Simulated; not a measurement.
# CaO (Fm-3m): Lu_Ca, q = +1, part 2 of 2

Wanted: the geometry of Lu_Ca at charge +1 in CaO (Fm-3m), and the states that it brings. We take a cell of 54 host atoms with 1 Ca taken out and 1 Lu put in.

Plane-wave PAW DFT, r2SCAN; relaxation and single points of a defect supercell at fixed charge in a uniform background.

So far: The starting structure; Relaxing the atoms, r2SCAN.

## 3. Single point on the relaxed structure

Level of this step: plane-wave PAW DFT, r2SCAN; single point of a charged defect supercell on the structure relaxed with r2SCAN; PAW set soft_1.

Defect states can disperse in a cell of this size, so the energy is taken again at a 2×2×2 shifted mesh, on the relaxed structure. This run also reports how far each state near the gap is spread.

The sampling is now a 2×2×2 shifted mesh.

qp1.point/input.yaml reads:

```yaml
crystal:
  checkpoint: "../qp1.relax.run"
  host: checkpoint
total_charge: 1
basis:
  ecutwfc: 500
  xc_grid: 2
hamiltonian:
  xc: r2scan
  pseudopotentials: { kind: paw, paw: { folder: soft_1 } }
kpoints:
  mp_grid: { grid: [2, 2, 2], shift: [0.5, 0.5, 0.5] }
scf:
  occupations: { method: fermi_dirac, width: 0.01 }
  max_iter: 80
output:
  forces: true
  eigenvalues: true
  charged_corrections:
    epsilon: 3.85
    static_epsilon: 16.67
    defect_position: [0.666667, 0.666667, 0.333333]
  eigenstates: { localisation: true }
  populations: true
  band_densities: [{ bands: [v1, v1] }, { bands: [c1, c1] }]
  write_density: true
  write_potential: true
  volumetric_format: npy
  elf: true
checkpoint:
  read: "../qp1.relax.run"
  write: "../qp1.point.run"
  compress: false
  write_wavefunctions: false
  write_every: 100000
```

Run with:

```console
$ dft run input.yaml --threads 4 --pin off --max-ram 7536MiB --backend cpu --events-out ev --progress --plain --runs-dir out
```

Numbers of over 12 decimals in the logs are rounded to 6 here.

The log of the run:

```text
[...]
Warning: at least one further symmetry operation maps every atom of the structure, as the run holds it, onto an atom to within 2.67e-5 (fractional), and is not used: no operation is sought that the atoms, as the run holds them, miss by more than 2.00e-5, [...]
crystal.checkpoint: the structure is that of <dir>, a `relax` run, at its step 5: its result, under r2scan at a charge of 1 e; 54 atoms read, 0 with a starting moment; crystal.structure_sha256 for this input is
Lu: projections on atomic orbitals take those of the free atom [Kr 4d10] 4f14 5s2 5p6 5d1 6s2, of charge +0.00 (hamiltonian.pseudopotentials.projection_atoms); the dataset's partial waves leave at most 4.6e-5 of an orbital's norm unspanned inside its sphere
[...]
Crystal: 54 atoms, lattice volume = 744.345 Å³
Basis set: ecut = 500 eV, 18883 PW (Γ), exchange–correlation on 150×150×150 points (8 copies of the dense FFT grid, shifted against one another)
Bands: 277, of which v1, the nominal top of the filled ones, is band 223 counted from 1 (222 counted from 0)
Symmetry: 1 space group operations
[...]
k-points: 4 of 8 (time reversal used)
[...]
SCF iter   6: F=-77574.670520 eV  HF=-77574.670520 eV  |F-HF|=1.43e-8  |Δ(HF+E_count)|=   1.77e-7  Δρ=1.47e-6  dr2=1.13e-8  dr2_τ=2.48e-9  ethr=2.24e-11  ⟨swp⟩=19.2  Hψ=9283  notcnv=0
SCF 1 converged in 6 iterations: F = -77574.670520 eV  dr2 = 1.13e-8
[...]
SCF converged after 6 iterations
Free energy (F): -77574.670520 eV
[...]
Internal energy: -77574.670520 eV  (E = F + TS)
E sigma→0 (E₀):  -77574.670520 eV
Fermi energy:    9.840415 eV
[...]
--- Forces (eV/Å), atoms counted from 1 ---
  atom   1  Ca     0.00226054     0.00056383    -0.00172741
  atom   2  O      0.00406433     0.00234229    -0.00043928
  [... 6 atoms left out ...]
  atom   9  Ca     0.00279389    -0.00286150     0.00023581
  [... 3 atoms left out ...]
  atom  13  Ca     0.00319427    -0.00053013    -0.00234138
  [... 14 atoms left out ...]
  atom  28  O     -0.00100645    -0.00204371    -0.00847272
  [... 3 atoms left out ...]
  atom  32  O     -0.00084381    -0.00853115    -0.00150231
  [... 1 atom left out ...]
  atom  34  O      0.00944555     0.00179871     0.00238814
  [... 9 atoms left out ...]
  atom  44  O     -0.00750873    -0.00204917    -0.00159461
  atom  45  Ca     0.00543804     0.00094781     0.00480337
  atom  46  O      0.00272249     0.00811395     0.00214139
  [... 3 atoms left out ...]
  atom  50  O      0.00277084     0.00171816     0.00882264
  atom  51  Lu    -0.00066379    -0.00027171     0.00060142
  [... 3 atoms left out ...]
  max |Σ_I F_I| component: 5.55e-2 eV/Å
--- Charged-cell corrections in eV (Makov–Payne, q = +1.000 e, ε = 3.850 of the electrons, 16.670 with the ions) ---
[...]
E_corr1          = +0.595995  (monopole, q²α_M/2εL)
  F Makov-Payne    = n/a  (the rows are of the electrons' constant alone; dft place-levels tells what screens the charge)
[...]
--- Band table (eV) ---
[...]
[... further k-points left out ...]
--- Löwdin populations: 54 sites ---
  site symbol       q [e]
     0     Ca      8.3349
     1      O      7.3634
  [... 6 atoms left out ...]
     8     Ca      8.3205
  [... 3 atoms left out ...]
    12     Ca      8.3205
  [... 14 atoms left out ...]
    27      O      7.1863
  [... 3 atoms left out ...]
    31      O      7.1864
  [... 1 atom left out ...]
    33      O      7.1863
  [... 9 atoms left out ...]
    43      O      7.1864
    44     Ca      8.3205
    45      O      7.1863
  [... 3 atoms left out ...]
    49      O      7.1863
    50     Lu     24.1954
  [... 3 atoms left out ...]
  spilling = 0.016890 (of n_electrons = 446.000000)
--- Band densities, each state counted as filled ---
  window                                       electrons  max residual (eV)  cut levels
  bands: [v1, v1]                               2.000000             2.3e-9           1
  bands: [c1, c1]                               2.000000             1.8e-5           1
```

Elapsed: 2.2 min, on 4 threads of Intel Xeon Platinum 8259CL at 2.50GHz (Skylake/Cascade Lake), shared host; peak memory 4.9 GiB; 7.7 min of CPU time.

The column dr2 measures how far the density is from self-consistency, as an energy; F and HF (Harris–Foulkes) agree once it is small.

Under r2SCAN at a 2×2×2 shifted mesh the largest force component on this structure is 0.01 eV/Å.

From eigenstates.tsv, first k-point; energies on the run's zero. The participation number counts the atoms that a state is spread over, of 54; bands count from 0.

```tsv
spin	band	energy (eV)	occupation	participation	largest share on	share
both	217	7.314	2.00	22.1	O26	0.09
both	218	7.314	2.00	22.1	O26	0.09
both	219	7.319	2.00	19.7	O8	0.07
both	220	7.455	2.00	29.2	O26	0.05
both	221	7.602	2.00	28.9	O8	0.05
both	222	7.602	2.00	28.9	O30	0.05
both	223	12.316	0.00	45.0	Lu51	0.04
both	224	12.316	0.00	45.0	Lu51	0.04
both	225	12.346	0.00	45.2	Lu51	0.04
both	226	12.804	0.00	45.0	Ca3	0.03
both	227	12.829	0.00	45.0	Ca5	0.03
```

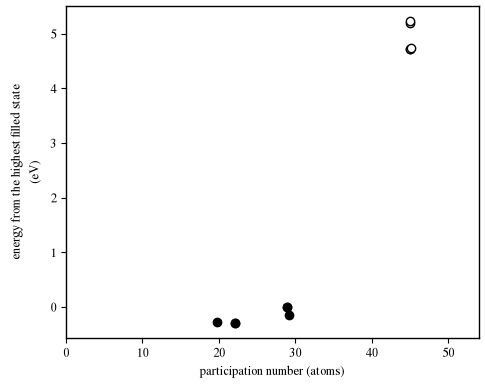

States next to the filling edge at the first k-point: energy against spread. Filled marks are occupied, open marks empty.

Under r2SCAN at the first k-point of a 2×2×2 shifted mesh, the highest filled state is spread over 29 of 54 atoms, and the lowest empty one, 4.71 eV above it, is spread over 45 of 54 atoms.

Valence electrons by atom (Löwdin), nearest atoms first, with the excess over far atoms of the same element, which can also hold differences between inequivalent host sites (the log counts sites from 0):

```tsv
atom	distance from the centre (Å)	electrons	excess
Lu51	0.01	24.195	-
O44	2.27	7.186	-0.177
O46	2.28	7.186	-0.177
O28	2.28	7.186	-0.177
O50	2.28	7.186	-0.177
O32	2.28	7.186	-0.177
O34	2.28	7.186	-0.177
Ca9	3.40	8.320	-0.015
```

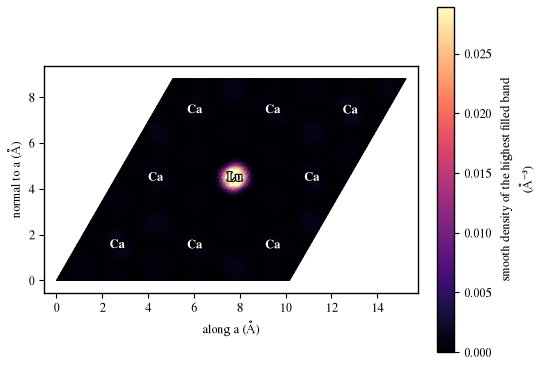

Smooth density of the highest filled band in the ac plane at fractional y = 0.667, through the centre, with atoms of Ca and Lu within 0.45 Å of it.

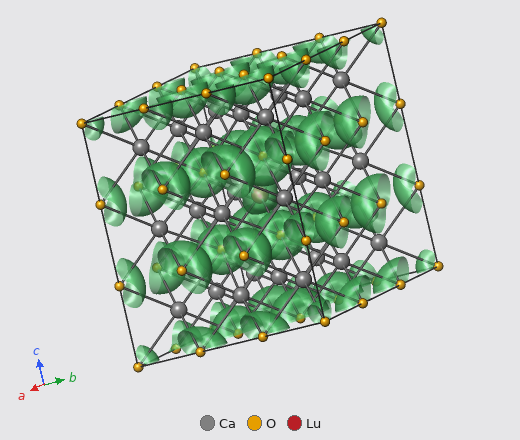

Surface of smooth density of the highest filled band = 0.0072 Å⁻³, which holds about 70 % of the integral of its size. Bonds to atoms that aren't drawn are left out.

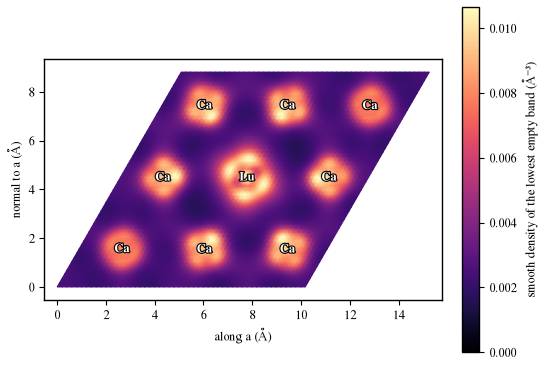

Smooth density of the lowest empty band in the ac plane at fractional y = 0.667, through the centre, with atoms of Ca and Lu within 0.45 Å of it.

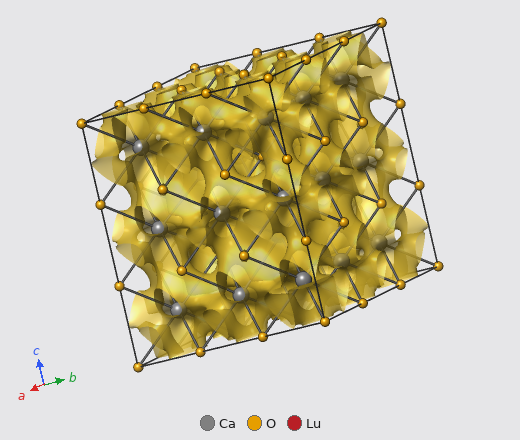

Surface of smooth density of the lowest empty band = 0.0026 Å⁻³, which holds about 70 % of the integral of its size. Bonds to atoms that aren't drawn are left out.

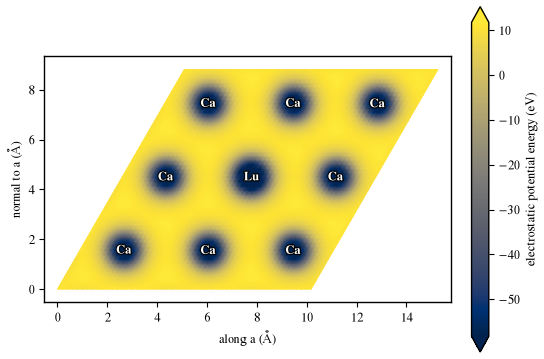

Electrostatic potential energy in the ac plane at fractional y = 0.667, through the centre, with atoms of Ca and Lu within 0.45 Å of it. With pseudopotentials it is smooth inside the atoms' cores, unlike the true potential.

From the caveats of place-levels on the r2SCAN run of this state at a 2×2×2 shifted mesh, each cut to its opening words:

- charge +1: how wide its charge is, is not read beside other atoms or cores, and a band state would take no correction
- charge +1: its alignment with the host at atomic sites is doubtful: the cell is too small to show whether the defect's potential has decayed: take a larger one

## 4. Results

```
charge                                                                 : +1
total moment                                                           : none, the run has no spin polarisation
energy gained in the first finished relaxation of this state as set up : 1.11 eV, from the randomly displaced start
largest displacement from the ideal sites                              : 0.12 Å
neighbours of Lu51                                                     : O 2.28, O 2.28, O 2.28, O 2.28, O 2.28, O 2.28 Å
move of Lu51 off its site                                              : 0.00 Å
highest filled state at the first k-point                              : spread over 29 of 54 atoms
lowest empty state at the first k-point                                : 4.71 eV above it, spread over 45 of 54 atoms
```

**Reading.** At charge +1 the cell relaxes by 1.11 eV from its start (a figure that depends in part on that start) in its first finished relaxation; after the last one (r2SCAN) atoms stand up to 0.12 Å from the ideal sites; at the first k-point the highest filled state is spread over 29 of 54 atoms and the lowest empty one lies 4.71 eV above it. place-levels (r2SCAN) holds charge +1 at 0 μB, and puts (+1/0) at 4.23 eV (with band filling) above the valence top, with a gap of 4.20 eV. The energy fell by 1.114 eV from the randomly displaced start; against the sites as typed, O34 ends farthest off, by 0.12 Å, once the mean shift is taken out. Against a neutral run at the same places, place-levels reads the difference in charge as wide (4.01 Å where it is widest against the cell, wide from 1.44 Å); the carrier so read can be that of either run. Keep in mind: r2SCAN makes the gap too small and tends to spread out bound carriers; spin–orbit coupling, which can matter with heavy atoms, is left out.

[Logs are printed without paths, hosts, clocks, repeated set-up lines and the standing remarks that a program may print on its own settings, such as how far it seeks lower states.]

[Hosts, paths, dates, database ids (printed as entryN), source tags and the programs' standing remarks are cut or masked in the printed files.]

[A defect's name tells the site on which it was built; relaxed atoms can leave that site.]

[For some hosts the program warned that the k-mesh of the response run may be too coarse for force constants and the static dielectric constant; such warnings are not shown here.]
